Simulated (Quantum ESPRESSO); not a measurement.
Run report: NaCl, fields calculation (part 1 of 2)

The run: fields calculation of NaCl (Fm-3m, 2 atoms in the cell). Method and program: Kohn-Sham DFT of a periodic cell, BLYP, SSSP 1.3 efficiency PBE, no spin polarisation (Quantum ESPRESSO 7.5).

The structure derives from a Materials Project entry. The geometry was changed: volume scaled by 0.88.

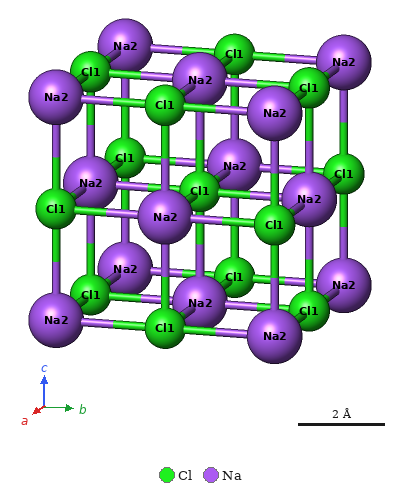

*The structure (ball-and-stick view of the cell 4 times as large as that of the calculation, set on its symmetry axes, seen slightly off an axis; atoms are numbered from 1 in the order of the input).*

Near neighbours in the crystal (not all of them lie inside the picture): Cl has 6 Na at 2.68 Å; Na has 6 Cl at 2.68 Å.

Input file:
```
&CONTROL
  calculation = 'scf'
  prefix = 'pwscf'
  outdir = './tmp'
  pseudo_dir = './pseudo'
  tprnfor = .true.
  tstress = .true.
  disk_io = 'low'
/
&SYSTEM
  ibrav = 0
  nat = 2
  ntyp = 2
  ecutwfc = 28
  ecutrho = 220
  nbnd = 14
  input_dft = 'blyp'
  occupations = 'smearing'
  smearing = 'gaussian'
  degauss = 0.00367493
/
&ELECTRONS
  conv_thr = 4d-10
  electron_maxstep = 120
  mixing_beta = 0.5
/
ATOMIC_SPECIES
Cl    35.4500 cl_pbe_v1.4.uspp.F.UPF
Na    22.9898 na_pbe_v1.5.uspp.F.UPF
CELL_PARAMETERS bohr
   0.0000000000    5.0597530306    5.0597530306
   5.0597530306    0.0000000000    5.0597530306
   5.0597530306    5.0597530306    0.0000000000
ATOMIC_POSITIONS bohr
Cl     5.0597530306    5.0597530306    5.0597530306
Na     0.0000000000    0.0000000000    0.0000000000
K_POINTS automatic
8 8 8 0 0 0
```

File pp_density.in:
```
&INPUTPP
  prefix = 'pwscf'
  outdir = './tmp'
  filplot = 'density.dat'
  plot_num = 0
/
&PLOT
  nfile = 1
  filepp(1) = 'density.dat'
  iflag = 3
  output_format = 6
  fileout = 'density.cube'
/
```

File pp_potential.in:
```
&INPUTPP
  prefix = 'pwscf'
  outdir = './tmp'
  filplot = 'potential.dat'
  plot_num = 11
/
&PLOT
  nfile = 1
  filepp(1) = 'potential.dat'
  iflag = 3
  output_format = 6
  fileout = 'potential.cube'
/
```

File pp_potential_ks.in:
```
&INPUTPP
  prefix = 'pwscf'
  outdir = './tmp'
  filplot = 'potential_ks.dat'
  plot_num = 1
/
&PLOT
  nfile = 1
  filepp(1) = 'potential_ks.dat'
  iflag = 3
  output_format = 6
  fileout = 'potential_ks.cube'
/
```

Launch command:
```bash
OMP_NUM_THREADS=1 pw.x -in pw.in > pw.out
OMP_NUM_THREADS=1 pp.x -in pp_density.in > pp_density.out
OMP_NUM_THREADS=1 pp.x -in pp_potential.in > pp_potential.out
OMP_NUM_THREADS=1 pp.x -in pp_potential_ks.in > pp_potential_ks.out
```

What the program printed:
```
This program is part of the open-source Quantum ESPRESSO suite
     for quantum simulation of materials; please cite
         "P. Giannozzi et al., J. Phys.:Condens. Matter 21 395502 (2009);
         "P. Giannozzi et al., J. Phys.:Condens. Matter 29 465901 (2017);
         "P. Giannozzi et al., J. Chem. Phys. 152 154105 (2020);
          URL
     in publications or presentations arising from this work. More details at

     IMPORTANT: XC functional enforced from input :
     Exchange-correlation= BLYP
                           (   1   3   1   3   0   0   0)
     Any further DFT definition will be discarded
     Please, verify this is what you really want

     Message from routine setup:
     using ibrav=0 with symmetry is DISCOURAGED, use correct ibrav instead

     G-vector sticks info
     --------------------
     sticks:   dense  smooth     PW     G-vecs:    dense   smooth      PW
     Sum         769     385    121                14211     5065     941

     Using Slab Decomposition

     bravais-lattice index     =            0
     lattice parameter (alat)  =       7.1556  a.u.
     unit-cell volume          =     259.0705 (a.u.)^3
     number of atoms/cell      =            2
     number of atomic types    =            2
     number of electrons       =        16.00
     number of Kohn-Sham states=           14
     kinetic-energy cutoff     =      28.0000  Ry
     charge density cutoff     =     220.0000  Ry
     scf convergence threshold =      4.0E-10
     mixing beta               =       0.5000
     number of iterations used =            8  plain     mixing
     Exchange-correlation= BLYP
                           (   1   3   1   3   0   0   0)

     celldm(1)=   7.155571  celldm(2)=   0.000000  celldm(3)=   0.000000
     celldm(4)=   0.000000  celldm(5)=   0.000000  celldm(6)=   0.000000

     crystal axes: (cart. coord. in units of alat)
               a(1) = (   0.000000   0.707107   0.707107 )
               a(2) = (   0.707107   0.000000   0.707107 )
               a(3) = (   0.707107   0.707107   0.000000 )

     reciprocal axes: (cart. coord. in units 2 pi/alat)
               b(1) = ( -0.707107  0.707107  0.707107 )
               b(2) = (  0.707107 -0.707107  0.707107 )
               b(3) = (  0.707107  0.707107 -0.707107 )

     PseudoPot. # 1 for Cl read from file:
     cl_pbe_v1.4.uspp.F.UPF
     Pseudo is Ultrasoft + core correction, Zval =  7.0
     Generated by new atomic code, or converted to UPF format
     Using radial grid of  909 points,  6 beta functions with:
                l(1) =   0
                l(2) =   0
                l(3) =   1
                l(4) =   1
                l(5) =   2
                l(6) =   2
     Q(r) pseudized with  8 coefficients,  rinner =    1.300   1.300   1.300
                                                       1.300   1.300

     PseudoPot. # 2 for Na read from file:
     na_pbe_v1.5.uspp.F.UPF
     Pseudo is Ultrasoft, Zval =  9.0
     Generated by new atomic code, or converted to UPF format
     Using radial grid of  819 points,  5 beta functions with:
                l(1) =   0
                l(2) =   0
                l(3) =   1
                l(4) =   1
                l(5) =   2
     Q(r) pseudized with  8 coefficients,  rinner =    1.250   1.250   1.250
                                                       1.250   1.250

     atomic species   valence    mass     pseudopotential
     Cl                7.00    35.45000     Cl( 1.00)
     Na                9.00    22.98980     Na( 1.00)

     48 Sym. Ops., with inversion, found

   Cartesian axes

     site n.     atom                  positions (alat units)
         1        Cl     tau(   1) = (   0.7071068   0.7071068   0.7071068  )
         2        Na     tau(   2) = (   0.0000000   0.0000000   0.0000000  )

     number of k points=    29  Gaussian smearing, width (Ry)=  0.0037
                       cart. coord. in units 2pi/alat
        k(    1) = (   0.0000000   0.0000000   0.0000000), wk =   0.0039062
        k(    2) = (   0.0883883   0.0883883  -0.0883883), wk =   0.0312500
        k(    3) = (   0.1767767   0.1767767  -0.1767767), wk =   0.0312500
        k(    4) = (   0.2651650   0.2651650  -0.2651650), wk =   0.0312500
        k(    5) = (  -0.3535534  -0.3535534   0.3535534), wk =   0.0156250
        k(    6) = (   0.1767767   0.0000000   0.0000000), wk =   0.0234375
        k(    7) = (   0.2651650   0.0883883  -0.0883883), wk =   0.0937500
        k(    8) = (   0.3535534   0.1767767  -0.1767767), wk =   0.0937500
        k(    9) = (  -0.2651650  -0.4419417   0.4419417), wk =   0.0937500
        k(   10) = (  -0.1767767  -0.3535534   0.3535534), wk =   0.0937500
        k(   11) = (  -0.0883883  -0.2651650   0.2651650), wk =   0.0937500
        k(   12) = (   0.0000000  -0.1767767   0.1767767), wk =   0.0468750
        k(   13) = (   0.3535534   0.0000000   0.0000000), wk =   0.0234375
        k(   14) = (   0.4419417   0.0883883  -0.0883883), wk =   0.0937500
        k(   15) = (  -0.1767767  -0.5303301   0.5303301), wk =   0.0937500
        k(   16) = (  -0.0883883  -0.4419417   0.4419417), wk =   0.0937500
        k(   17) = (   0.0000000  -0.3535534   0.3535534), wk =   0.0468750
        k(   18) = (   0.5303301  -0.0000000   0.0000000), wk =   0.0234375
        k(   19) = (  -0.0883883  -0.6187184   0.6187184), wk =   0.0937500
        k(   20) = (   0.0000000  -0.5303301   0.5303301), wk =   0.0468750
        k(   21) = (  -0.7071068   0.0000000   0.0000000), wk =   0.0117188
        k(   22) = (   0.3535534   0.1767767   0.0000000), wk =   0.0937500
        k(   23) = (  -0.2651650  -0.4419417   0.6187184), wk =   0.1875000
        k(   24) = (  -0.1767767  -0.3535534   0.5303301), wk =   0.0937500
        k(   25) = (  -0.1767767  -0.5303301   0.7071068), wk =   0.0937500
        k(   26) = (  -0.0883883  -0.4419417   0.6187184), wk =   0.1875000
        k(   27) = (   0.0000000  -0.3535534   0.5303301), wk =   0.0937500
        k(   28) = (  -0.7071068   0.1767767  -0.0000000), wk =   0.0468750
        k(   29) = (  -0.7071068   0.3535534   0.0000000), wk =   0.0234375

     Dense  grid:    14211 G-vectors     FFT dimensions: (  36,  36,  36)

     Smooth grid:     5065 G-vectors     FFT dimensions: (  25,  25,  25)

     Initial potential from superposition of free atoms

     starting charge      15.9937, renormalised to      16.0000

     negative rho (up, down):  1.477E-02 0.000E+00
     Starting wfcs are    9 randomized atomic wfcs +    5 random wfcs

     Self-consistent Calculation

     iteration #  1     ecut=    28.00 Ry     beta= 0.50
     Davidson diagonalization with overlap
     ethr =  1.00E-02,  avg # of iterations =  7.6

     Threshold (ethr) on eigenvalues was too large:
     Diagonalizing with lowered threshold

     Davidson diagonalization with overlap
     ethr =  3.19E-04,  avg # of iterations =  2.6

     negative rho (up, down):  1.541E-02 0.000E+00

     total energy              =    -128.79294245 Ry
     estimated scf accuracy    <       0.04970266 Ry

     iteration #  2     ecut=    28.00 Ry     beta= 0.50
     Davidson diagonalization with overlap
     ethr =  3.11E-04,  avg # of iterations =  2.0

     negative rho (up, down):  1.524E-02 0.000E+00

     total energy              =    -128.80262595 Ry
     estimated scf accuracy    <       0.00190170 Ry

     iteration #  3     ecut=    28.00 Ry     beta= 0.50
     Davidson diagonalization with overlap
     ethr =  1.19E-05,  avg # of iterations =  4.8

     negative rho (up, down):  1.511E-02 0.000E+00

     total energy              =    -128.80275337 Ry
     estimated scf accuracy    <       0.00045072 Ry

     iteration #  4     ecut=    28.00 Ry     beta= 0.50
     Davidson diagonalization with overlap
     ethr =  2.82E-06,  avg # of iterations =  2.1

     negative rho (up, down):  1.513E-02 0.000E+00

     total energy              =    -128.80277328 Ry
     estimated scf accuracy    <       0.00000148 Ry

     iteration #  5     ecut=    28.00 Ry     beta= 0.50
     Davidson diagonalization with overlap
     ethr =  9.28E-09,  avg # of iterations =  4.1

     negative rho (up, down):  1.519E-02 0.000E+00

     total energy              =    -128.80277511 Ry
     estimated scf accuracy    <       0.00000029 Ry

     iteration #  6     ecut=    28.00 Ry     beta= 0.50
     Davidson diagonalization with overlap
     ethr =  1.79E-09,  avg # of iterations =  2.0

     negative rho (up, down):  1.518E-02 0.000E+00

     total energy              =    -128.80277516 Ry
     estimated scf accuracy    <       0.00000006 Ry

     iteration #  7     ecut=    28.00 Ry     beta= 0.50
     Davidson diagonalization with overlap
     ethr =  3.62E-10,  avg # of iterations =  2.0

     negative rho (up, down):  1.518E-02 0.000E+00

     total energy              =    -128.80277518 Ry
     estimated scf accuracy    <          1.3E-09 Ry

     iteration #  8     ecut=    28.00 Ry     beta= 0.50
     Davidson diagonalization with overlap
     ethr =  8.22E-12,  avg # of iterations =  2.0

     negative rho (up, down):  1.518E-02 0.000E+00

     End of self-consistent calculation

          k = 0.0000 0.0000 0.0000 (   645 PWs)   bands (ev):

   -46.3849 -18.2976 -18.2976 -18.2976 -10.4426   2.6144   2.6144   2.6144
     8.4494  13.7904  13.7904  13.7904  16.0079  16.0079

          k = 0.0884 0.0884-0.0884 (   646 PWs)   bands (ev):

   -46.3847 -18.3130 -18.2951 -18.2951 -10.3706   2.1521   2.5570   2.5570
     9.0046  13.3403  14.0208  14.0208  15.8271  15.8271

          k = 0.1768 0.1768-0.1768 (   637 PWs)   bands (ev):

   -46.3829 -18.3242 -18.2951 -18.2951 -10.1903   1.2374   2.4239   2.4239
     9.9547  13.0791  14.2062  14.2062  16.1338  16.1338

          k = 0.2652 0.2652-0.2652 (   634 PWs)   bands (ev):

   -46.3815 -18.3493 -18.2902 -18.2902  -9.9999   0.4735   2.2978   2.2978
    10.2604  13.9257  13.9776  13.9776  17.5901  17.5902

          k =-0.3536-0.3536 0.3536 (   628 PWs)   bands (ev):

   -46.3804 -18.3574 -18.2863 -18.2863  -9.9169   0.1833   2.2474   2.2474
    10.2471  13.8550  13.8550  14.6366  18.7301  19.0504

          k = 0.1768 0.0000 0.0000 (   649 PWs)   bands (ev):
```

The Quantum ESPRESSO run behind this (2 atoms in its input) took 7.2 s on one thread of AMD EPYC 7B13 (Zen 3). The host was shared with other jobs, which can slow a run.
